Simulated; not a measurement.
# ε₂ of Be₂C by r²SCAN, PBE and LDA

Be₂C in the cubic space group Fm3̄m, a = 4.330 Å. The same cell was run with r²SCAN, PBE and LDA on 10 × 10 × 10 k-points, from independent transitions between the bands. The plot shows ε₂.

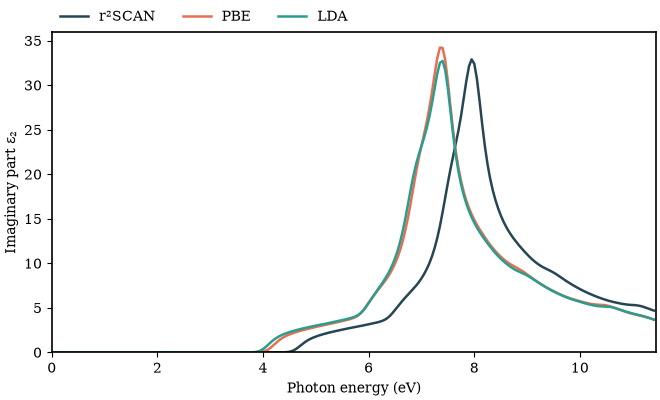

```
functional  smallest vertical gap (eV)    ε∞  one peak of ε₂ (eV)
    r²SCAN                        4.64  6.62                  8.0
       PBE                        4.14  7.25                  7.4
       LDA                        4.03  7.27                  7.4
```

r²SCAN opens the widest vertical gap, 4.64 eV, 0.61 eV more than LDA, and has the lowest ε∞. Moved up by 0.60 eV, the curve of LDA stays within 8 % of the tallest peak from that of r²SCAN. Small bumps can be left over from the k-mesh. The attraction between electron and hole is left out; it would move strength to lower energies. Local fields are left out. With r²SCAN the smallest gap of all, 1.68 eV on the mesh, is indirect; the weak absorption that sets in there needs phonons and is missing here. All of these functionals as a rule give too small a gap.

Unless a measurement is named, the values are calculated.

What the underlying runs cost (SCF and optical response, Be2C, 3 atoms, k-mesh 9×9×9, dense mesh 10×10×10), all on 4 threads of Arm Neoverse V2, shared host:

| level | cutoff | wall time |
| --- | --- | --- |
| PBE | 420 eV | 2.5 s |
| LDA | 420 eV | 2.6 s |
| r2SCAN | 500 eV | 3.6 s |
